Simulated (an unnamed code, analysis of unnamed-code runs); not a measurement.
# CrPO4 (Cmcm): does an added hole stay on O?

Aim: the energy barrier that a trapped hole meets when it moves from one O atom to another one nearby in CrPO4 (Cmcm). The model is a cell of 96 host atoms.

Method: plane-wave PAW DFT, PBEsol+U; relaxation of all atoms of a supercell at fixed charge in a uniform background; PAW set soft_1, in the unnamed code.

## 1. Set-up

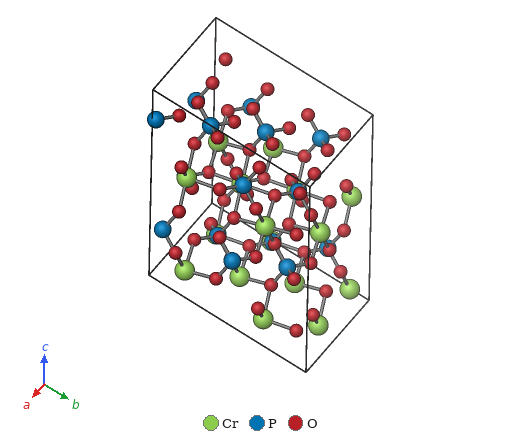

The starting structure, seen slightly off an axis (chromium green, phosphorus blue, oxygen red). Bonds to atoms that aren't drawn are left out.

The cell holds 96 atoms: 16 Cr, 16 P and 64 O. Cell: a = 11.205 Å, b = 11.205 Å, c = 11.205 Å, α = 124.9°, β = 91.8°, γ = 113.3°. It derives from CrPO4 (space group Cmcm). Nearest the centre at fractional (0.483, 0.615, 0.494): O67 at 1.40 Å, O54 at 1.40 Å, Cr14 at 1.41 Å, P22 at 2.13 Å, O84 at 2.17 Å, O45 at 2.32 Å, O36 at 2.63 Å, Cr8 at 2.75 Å.

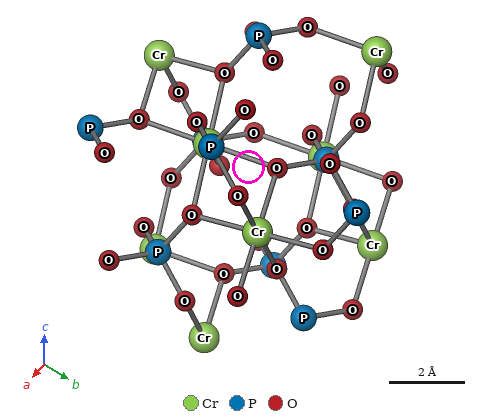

The atoms within 5 Å of the centre. A ring marks the centre wherever it is empty. Bonds to atoms that aren't drawn are left out.

Hubbard terms: Cr d 4.5 eV, O p 5.0 eV. They were chosen, not fitted, to curb self-interaction in the shells named, the trial site's among them. The two sites are O67 and O54. The cell's shortest repeat is 10.4 Å. The host's moments were started antiferromagnetic in the unit cell, high spin.

## 2. The cell without the carrier

The neutral cell is relaxed first, from small random displacements, so that bond lengths and moments with the carrier can be set beside those of a relaxed cell without it.

The input, neutral.relax/input.yaml:

```yaml
crystal:
  lattice:
    - [-5.17847984, 7.79716018, 6.16009111]
    - [5.17847984, -7.79716015, 6.16009108]
    - [5.17847984, 7.79716015, -6.16009108]
  atoms:
    - { symbol: Cr, position: [0.0, 0.0, 0.0], spin: 3.0 }
    - { symbol: Cr, position: [0.0, 0.5, 0.5], spin: 3.0 }
    - { symbol: Cr, position: [0.25, 0.25, 0.5], spin: 3.0 }
[... 1 atom line left out ...]
    - { symbol: Cr, position: [0.5, 0.0, 0.5], spin: 3.0 }
[... 2 atom lines left out ...]
    - { symbol: Cr, position: [0.75, 0.75, 0.5], spin: 3.0 }
[... 2 atom lines left out ...]
    - { symbol: Cr, position: [0.25, 0.25, 0.0], spin: -3.0 }
    - { symbol: Cr, position: [0.25, 0.75, 0.5], spin: -3.0 }
    - { symbol: Cr, position: [0.5, 0.0, 0.0], spin: -3.0 }
    - { symbol: Cr, position: [0.5, 0.5, 0.5], spin: -3.0 }
[... 5 atom lines left out ...]
    - { symbol: P, position: [0.299601, 0.625, 0.174601] }
    - { symbol: P, position: [0.549601, 0.375, 0.174601] }
    - { symbol: P, position: [0.549601, 0.875, 0.674601] }
[... 1 atom line left out ...]
    - { symbol: P, position: [0.799601, 0.625, 0.674601] }
    - { symbol: P, position: [0.200399, 0.375, 0.325399] }
[... 1 atom line left out ...]
    - { symbol: P, position: [0.450399, 0.125, 0.325399] }
    - { symbol: P, position: [0.450399, 0.625, 0.825399] }
[... 1 atom line left out ...]
    - { symbol: P, position: [0.700399, 0.875, 0.325399] }
[... 2 atom lines left out ...]
    - { symbol: O, position: [0.139811, 0.251738, 0.141549] }
    - { symbol: O, position: [0.139811, 0.751738, 0.641549] }
[... 1 atom line left out ...]
    - { symbol: O, position: [0.389811, 0.501738, 0.641549] }
[... 2 atom lines left out ...]
    - { symbol: O, position: [0.889811, 0.001738, 0.641549] }
[... 4 atom lines left out ...]
    - { symbol: O, position: [0.360189, 0.748262, 0.358451] }
    - { symbol: O, position: [0.610189, 0.498262, 0.358451] }
    - { symbol: O, position: [0.610189, 0.998262, 0.858451] }
[... 4 atom lines left out ...]
    - { symbol: O, position: [0.360189, 0.001738, 0.611928] }
    - { symbol: O, position: [0.360189, 0.501738, 0.111928] }
    - { symbol: O, position: [0.610189, 0.251738, 0.111928] }
    - { symbol: O, position: [0.610189, 0.751738, 0.611928] }
[... 2 atom lines left out ...]
    - { symbol: O, position: [0.139811, 0.498262, 0.388072] }
[... 1 atom line left out ...]
    - { symbol: O, position: [0.389811, 0.248262, 0.388072] }
    - { symbol: O, position: [0.389811, 0.748262, 0.888072] }
[... 1 atom line left out ...]
    - { symbol: O, position: [0.639811, 0.998262, 0.388072] }
[... 1 atom line left out ...]
    - { symbol: O, position: [0.889811, 0.748262, 0.388072] }
[... 2 atom lines left out ...]
    - { symbol: O, position: [0.355892, 0.479177, 0.376715] }
    - { symbol: O, position: [0.355892, 0.979177, 0.876715] }
    - { symbol: O, position: [0.605892, 0.229177, 0.376715] }
    - { symbol: O, position: [0.605892, 0.729177, 0.876715] }
[... 2 atom lines left out ...]
    - { symbol: O, position: [0.102461, 0.479177, 0.623285] }
[... 3 atom lines left out ...]
    - { symbol: O, position: [0.602461, 0.479177, 0.123285] }
    - { symbol: O, position: [0.602461, 0.979177, 0.623285] }
[... 1 atom line left out ...]
    - { symbol: O, position: [0.852461, 0.729177, 0.623285] }
[... 2 atom lines left out ...]
    - { symbol: O, position: [0.394108, 0.270823, 0.123285] }
    - { symbol: O, position: [0.394108, 0.770823, 0.623285] }
[... 1 atom line left out ...]
    - { symbol: O, position: [0.644108, 0.520823, 0.623285] }
[... 2 atom lines left out ...]
    - { symbol: O, position: [0.147539, 0.270823, 0.376715] }
[... 4 atom lines left out ...]
    - { symbol: O, position: [0.647539, 0.770823, 0.376715] }
    - { symbol: O, position: [0.897539, 0.020823, 0.876715] }
    - { symbol: O, position: [0.897539, 0.520823, 0.376715] }
basis:
  ecutwfc: 420
  xc_grid: 2
hamiltonian:
  xc: pbesol
  hubbard:
    sites: [{ species: Cr, l: d, u_eff: 4.5 }, { species: O, l: p, u_eff: 5.0 }]
    projectors: ortho-atomic
  pseudopotentials: { kind: paw, paw: { folder: soft_1 }, xc_functional: pbe }
kpoints:
  mp_grid: { grid: [1, 1, 1] }
magnetization:
  spin_polarized: true
  initial_magnetization: 0
  spin_locking: { lock_magnetization: hard }
scf:
  occupations: { method: fermi_dirac, width: 0.01 }
  max_iter: 120
  lower_state_search: "off"
output:
  forces: true
relax:
  f_tol: 0.02
  max_steps: 70
  random_displacement: { amplitude: 0.04, seed: 8064 }
checkpoint:
  write: "../neutral.relax.run"
  compress: false
  write_wavefunctions: true
  write_every: 100000
```

Run with:

```sh
$ dft run input.yaml --threads 8 --pin off --max-ram 17899MiB --backend cpu --events-out ev --progress --plain --runs-dir out
```

Numbers of over 12 decimals in the logs are rounded to 6 here.

Log:

```text
[... repeated set-up lines and file paths are left out, and long positions are rounded to six places ...]
Engine: dft, aarch64-unknown-linux-gnu
Pseudopotentials: kind: paw
Pseudopotential: Cr, paw, valence charge 14, recommended cutoff 420 eV (normal), soft_1/Cr.paw
Pseudopotential: P, paw, valence charge 5, recommended cutoff 420 eV (normal), soft_1/P.paw
Pseudopotential: O, paw, valence charge 6, recommended cutoff 420 eV (normal), soft_1/O.paw
Functional definition: PBEsol
  exchange = pbesol_x
  correlation = pbesol_c
Crystal: 96 atoms, lattice volume = 994.915 Å³
Basis set: ecut = 420 eV, 19443 PW (Γ), exchange–correlation on 150×150×150 points (8 copies of the dense FFT grid, shifted against one another)
Bands: 440, of which v1, the nominal top of the filled ones, is band 344 counted from 1 (343 counted from 0)
Symmetry: 1 space group operations
k-points: 1
Non-local potential: Cr, projectors of the file, l = 0: 3, l = 1: 2, l = 2: 3, l = 3: 1
Non-local potential: P, projectors of the file, l = 0: 2, l = 1: 2, l = 2: 1
Non-local potential: O, projectors of the file, l = 0: 2, l = 1: 2, l = 2: 1
PAW form: soft (Blöchl's): semilocal exchange-correlation on the pseudo side does not see the compensation charge
PAW frozen core: Cr, regenerated for the run's functional, and the local potential with it (the file was generated under x = pbe(κ = 0.804, μ = 0.219515), c = pbe(β = 0.066725))
PAW frozen core: P, regenerated for the run's functional, and the local potential with it (the file was generated under x = pbe(κ = 0.804, μ = 0.219515), c = pbe(β = 0.066725))
[...]
[... 12 atoms left out ...]
  atom  67  O      0.00022121    -0.00083083     0.00061428
[...]
atom  84  O      0.00006645     0.00078112    -0.00008379
[...]
atom  94  O     -0.00021367    -0.00137893    -0.00022033
[...]
max |Σ_I F_I| component: 9.80e-5 eV/Å
--- Band table (eV) ---
  k-point 0 ↑: bands = ["-66.4539", "-66.4538", "-66.4535", "-66.4534", [... 432 left out ...] "16.9161", "16.9162", "16.9739", "16.9740"]
  k-point 0 ↓: bands = ["-66.4540", "-66.4539", "-66.4536", "-66.4535", [... 432 left out ...] "16.9161", "16.9162", "16.9739", "16.9739"]
Occupation matrices written to <dir>
--- Relaxed structure (5 steps of the walk, 5 accepted, 0 SCFs on fresh bases) ---
  F+E_penalty+E_count = -101206.02094576 eV   max|allowed force component| = 4.122e-3 eV/Å
  atoms:
    - { symbol: Cr, position: [-5.627725995341733e-5, -6.242561885810263e-5, 0.000360] }
    - { symbol: Cr, position: [-5.294050980735645e-5, 0.499926, 0.500354] }
[...]
- { symbol: Cr, position: [0.749951, 0.749932, 0.500365] }
[...]
- { symbol: Cr, position: [0.499950, 0.499932, 0.500369] }
[...]
- { symbol: P, position: [0.550038, 0.874920, 0.675462] }
[...]
- { symbol: P, position: [0.199839, 0.374931, 0.325251] }
[...]
- { symbol: O, position: [0.391524, 0.502149, 0.644190] }
[...]
- { symbol: O, position: [0.608352, 0.497701, 0.356540] }
[...]
- { symbol: O, position: [0.608355, 0.752165, 0.611009] }
    [... 12 atoms left out ...]
    - { symbol: O, position: [0.354008, 0.476099, 0.378253] }
    [... 16 atoms left out ...]
    - { symbol: O, position: [0.395869, 0.773742, 0.622464] }
    [... 9 atoms left out ...]
    - { symbol: O, position: [0.651669, 0.773765, 0.378253] }
    [... 2 atoms left out ...]
[key lines of the parts left out:]
SCF converged after 7 iterations
Magnetization: 0.0000 μB (344.0000 up, 344.0000 down)
Free energy (F): -101206.020946 eV
Fermi energy:    7.278320 (↑ 7.278344, ↓ 7.278296) eV
```

The job ended after 75 s (8 threads of Arm Neoverse V2, shared host; peak memory 2.9 GiB; 9.4 min of CPU time).

The largest displacement from an ideal site is 0.041 Å.

(Part 1 of 2 ends here.)

[Logs are printed without paths, hosts, clocks, repeated set-up lines and the standing remarks that a program may print on its own settings, such as how far it seeks lower states.]

[Hosts, paths, dates, database ids (printed as entryN), source tags and the programs' standing remarks are cut or masked in the printed files.]
